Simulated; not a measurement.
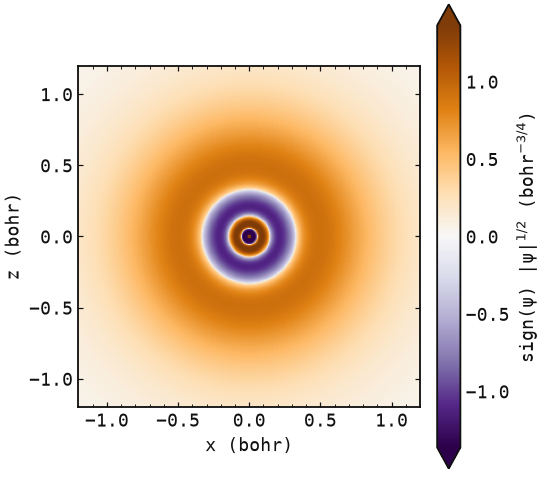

*One occupied orbital is shown. In the xz plane through the nucleus, the colour gives the signed square root of ψ. The radial function comes from the spherical calculation and is multiplied by a real spherical harmonic; the overall sign is chosen so that the largest lobe of P(r) is positive; at the scalar-relativistic level it is the large component.*

It is 5s. It has no angular node and 4 radial nodes, at r = 0.0134, 0.0563, 0.146 and 0.331 bohr; only the outer 3 can be made out at this scale. The outermost maximum of P² lies at 0.553 bohr, ⟨r⟩ = 0.578 bohr, 90 % of the charge lies within 0.814 bohr, and the eigenvalue is −433.1 eV, with 2 electrons in the shell.

# Run report: Es²⁺, atomic calculation

The Es²⁺ ion in the configuration [Rn] 5f11. Computed at this level: scalar-relativistic Kohn-Sham, LDA (Slater exchange, Perdew-Wang correlation), spin-unpolarised, spherical densities, finite nucleus (the in-house radial solver).

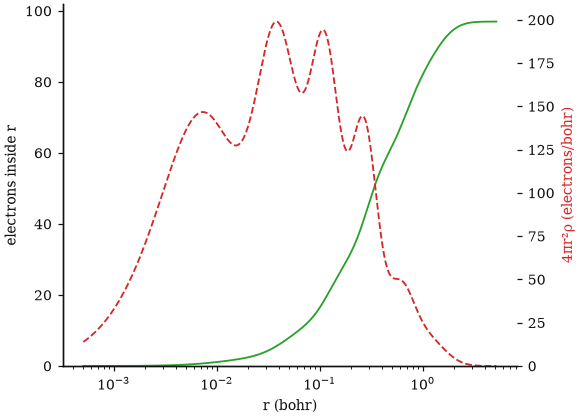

*The number of electrons inside radius r (solid) and the radial density 4πr²ρ (dashed).*

The count levels off at 97 electrons. Half of them lie within 0.322 bohr, 90 % within 1.25 bohr and 99 % within 2.38 bohr. The radial density has minima at 0.0153, 0.0673 and 0.187 bohr, where the count stands at 1.8, 10.8 and 30.3; these part the shells that the density resolves.

These pictures come from the run below.

## Input
```
Z 99
configuration [Rn] 5f11
relativity scalar-relativistic
functional lda,pw
spin unpolarised
nucleus finite rms 5.8505 fm
c 137.035999084
```

Energies in input and log are in hartree, lengths in bohr (the nuclear radius in fm).

## Log
```
1s      1   2.0000       -5104.54727767
2s      1   2.0000        -982.84200767
2p      1   6.0000        -794.26433509
3s      1   2.0000        -254.22748394
3p      1   6.0000        -202.75185536
3d      1  10.0000        -162.92373705
4s      1   2.0000         -67.78374488
4p      1   6.0000         -51.01485599
4d      1  10.0000         -35.85813802
4f      1  14.0000         -20.41920097
5s      1   2.0000         -15.91715055
5p      1   6.0000         -10.53561210
5d      1  10.0000          -5.36899716
5f      1  11.0000          -0.70922287
6s      1   2.0000          -2.67909348
6p      1   6.0000          -1.44724760
Etot -33777.57068451852
Ekin 41031.05765245139
Encl -86683.20004927646
Eh 12398.227773644197
Exc -523.656061337646
err 1.091893477994835e-08
it 16
```

## Results in brief

| quantity | value |
| --- | --- |
| outcome | converged |
| total energy | −33777.5707 hartree |
| kinetic energy | 41031.0577 hartree |
| electron–nucleus energy | −86683.2000 hartree |
| Hartree energy | 12398.2278 hartree |
| exchange–correlation energy | −523.656061 hartree |
| radius at density 0.001 e/bohr³ | 3.53 bohr |
| SCF iterations | 16 |
| hardware | 1 CPU thread, shared host |

Time and hardware: the run behind this took 0.23 s on one thread (processor not recorded).
